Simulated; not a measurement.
# Magnetic order in a calculation of GaFe₃

GaFe₃ (space group Fm3̄m, No. 225). Collinear spins, PBEsol. Arrows show the moments; their direction in space is only a way to draw them. Other atoms are drawn small. Thin lines mark a cell that repeats in the calculation.

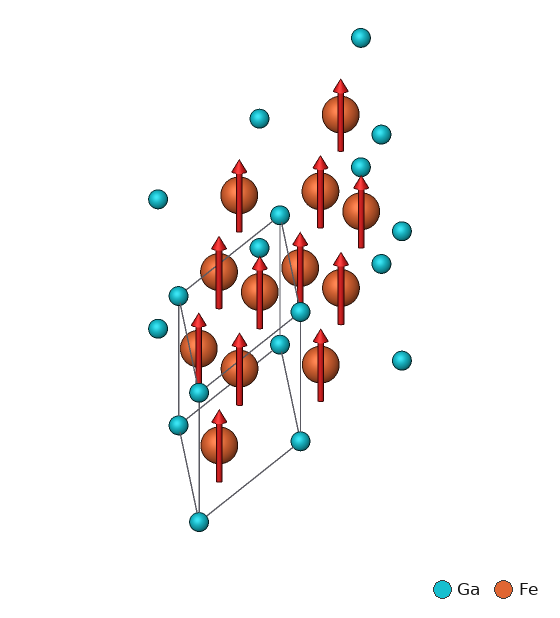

The Fe atoms carry 2.03 to 2.44 μB each, as the program attributes them to the atoms. All Fe moments point the same way: the order is ferromagnetic. Whether this order is the lowest in energy takes runs of other orders to tell.

Measured cost: 8.6 s on 4 threads of Arm Neoverse V1, shared host (SCF, PBEsol, spin-polarised, GaFe3, 4 atoms, k-mesh 12×12×12, cutoff 420 eV).
